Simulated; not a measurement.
Single-point calculation of CH5AlCl2

- system: CH5AlCl2
- method: RKS PBE0-D4/def2-TZVPP

The geometry is a transition state. The reaction was set up to form Al1–C6 and H2–H5 and to break Al1–H2 and H5–C6 (atoms counted from 1 in the order of the input); sticks are drawn by distance alone. The geometry comes from this level: PBE0-D4/def2-TZVP.

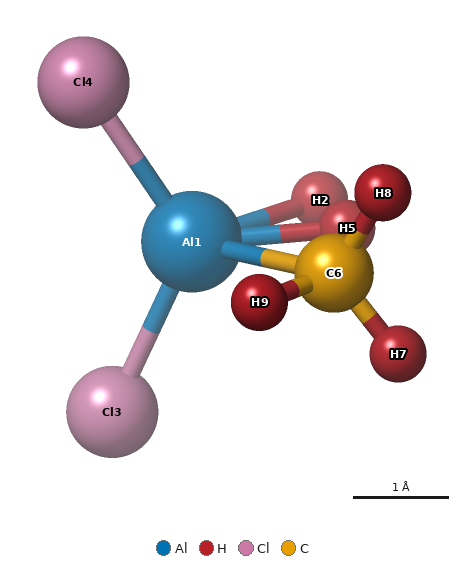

The input geometry (ball-and-stick view, seen at a tilt; atoms are numbered from 1 in the order of the input). Sticks mark near contacts.

**Input file**
```yaml
crystal:
  periodic: [false, false, false]
  atoms:
    - {symbol: Al, position_ang: [-0.629692, 0.101566, -0.812652]}
    - {symbol: H, position_ang: [0.539256, 1.351621, -1.026364]}
    - {symbol: Cl, position_ang: [-0.381539, -1.389507, -2.248673]}
    - {symbol: Cl, position_ang: [-2.489292, 0.909044, -0.328087]}
    - {symbol: H, position_ang: [0.706189, 0.765508, -0.142071]}
    - {symbol: C, position_ang: [0.499940, -0.285547, 0.891870]}
    - {symbol: H, position_ang: [1.493509, -0.727276, 0.806260]}
    - {symbol: H, position_ang: [0.450600, 0.391278, 1.746054]}
    - {symbol: H, position_ang: [-0.188971, -1.116587, 1.113764]}
basis:
  gaussian: {orbitals: def2-TZVPP}
hamiltonian: {xc: pbe0, dispersion: d4}
output: {orbitals: {seedname: orbitals}}
```

Launch command:
```bash
dft run in.yaml --threads 4 --pin off --events-out ev --progress --plain --max-ram 9574MiB
```

**The program's output**
```
Functional definition: PBE0
  name "PBE0"
  cite "Adamo & Barone, J. Chem. Phys. 110, 6158 (1999) doi:10.1063/1.478522"
  cite "Perdew, Burke & Ernzerhof, Phys. Rev. Lett. 77, 3865 (1996) doi:10.1103/PhysRevLett.77.3865"
  parent pbe
  parameter a = 0.25
  parameter kappa = 0.804
  parameter beta = 0.06672455060314922
  exchange = (1 - a)*pbe_x(kappa = kappa, mu = beta*pi^2/3) + a*exact_x
  correlation = pbe_c(beta = beta)
1425 factors; their error is unknown
mean field evaluation 1: about -32746.0213 eV, gradient 5.0e1 eV
mean field evaluation 2: about -32743.0438 eV, gradient 5.6e1 eV
mean field evaluation 4: about -32751.6698 eV, gradient 2.4e0 eV
mean field evaluation 8: about -32751.6830 eV, gradient 2.9e-2 eV
mean field evaluation 16: about -32751.7511 eV, gradient 3.0e-5 eV
mean field -32751.75105623 eV, -1203.6046513823 hartree, gradient 3.0e-5 eV, S^2 0.000000; 0 other end points of the search recorded, 0 dependent functions left out
reference -32751.75108692 eV, -1203.6046525103 hartree; 29, 29 occupied and 198, 198 virtual orbitals, 1425 factors
Total energy: -32751.92874443 eV, -1203.6111813030 hartree
```

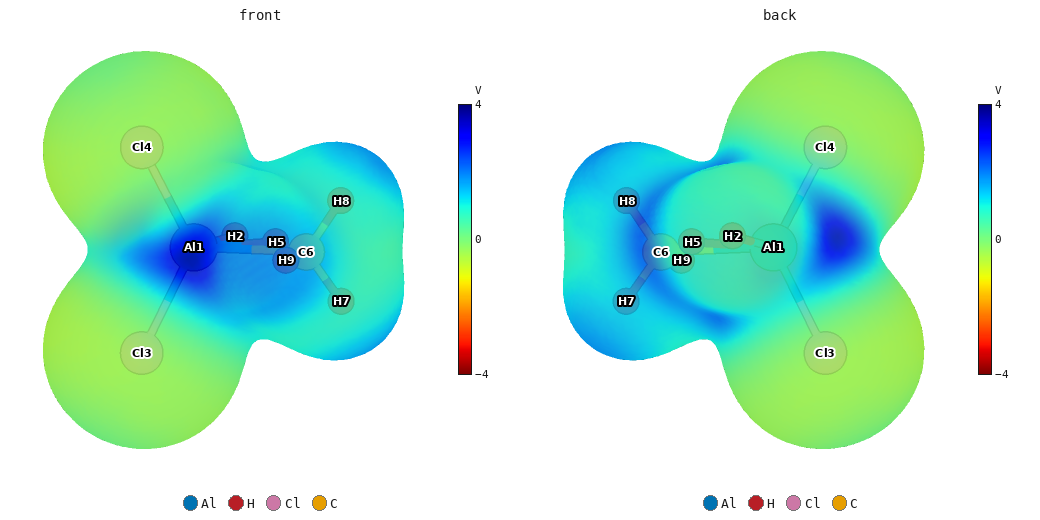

The electrostatic potential painted on the density surface at 0.004 e/bohr³, seen at a tilt and from behind; red is negative and blue positive.

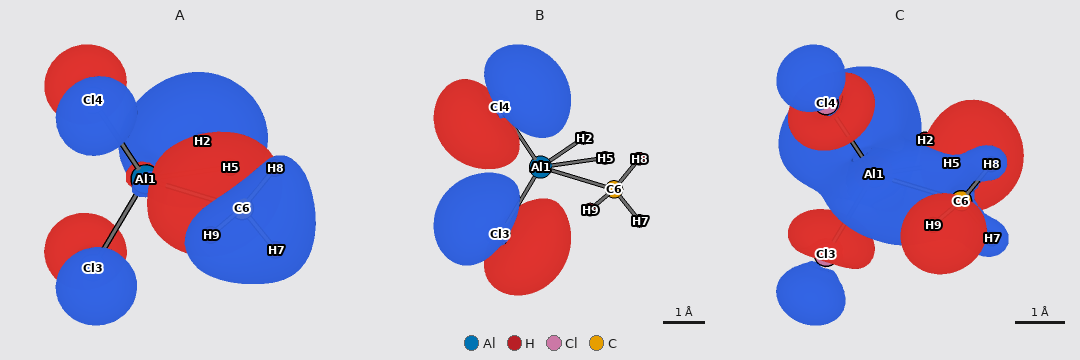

Three frontier orbitals at ±0.08 Å⁻³ᐟ² (red and blue are the two phases). B is the HOMO−1 (−9.16 eV). A is the HOMO (−8.09 eV). It lies mainly on C6 (30 %), H2 (25 %) and Al1 (15 %). C is the LUMO (−0.64 eV). Its weight (Hirshfeld) is mainly on Al1 (40 %), H5 (15 %), Cl3 (10 %), Cl4 (10 %) and H2 (10 %). The HOMO–LUMO gap is 7.45 eV between the orbital energies.

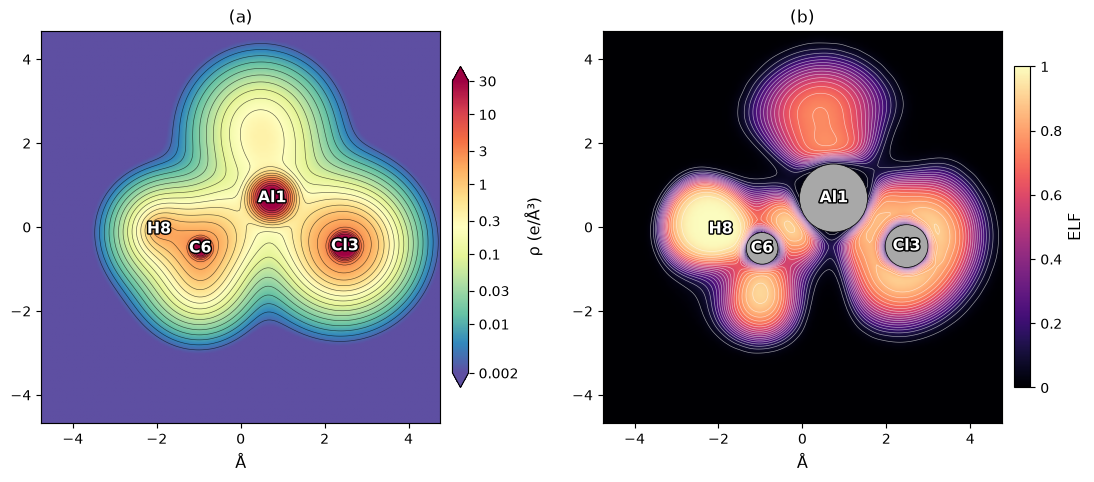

(a) electron density; (b) electron localisation function on the plane of atoms Al1, C6 and H8. Grey discs, where drawn, cover atomic cores. Al–Cl (2.08 Å): ρ at the midpoint is about 0.76 e/Å³; the ELF peaks at about 0.85 in the valence shell of Cl, 0.9 Å from its nucleus, and is about 0.80 at the midpoint.

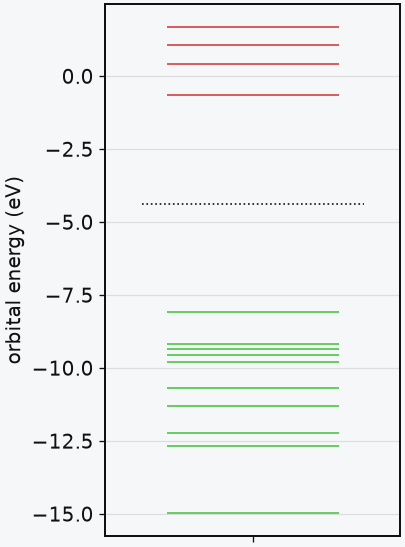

Orbital energies near the frontier; the dotted line parts filled from empty levels, and levels within 0.02 eV of each other stand side by side. Highest filled −8.09 eV, lowest empty −0.64 eV, 7.45 eV apart.

**Results in brief**

- outcome: converged
- total energy: −32751.9287 eV
- mean-field energy: −32751.7511 eV
- dispersion energy: −0.1777 eV
- SCF solution under orbital rotations: stable
- HOMO: −8.09 eV
- LUMO: −0.64 eV
- hardware: 4 threads of Arm Neoverse V1, 23 GiB of memory available, shared host
- wall time: 2.8 s (CPU time 10 s)
- peak memory: 0.58 GiB
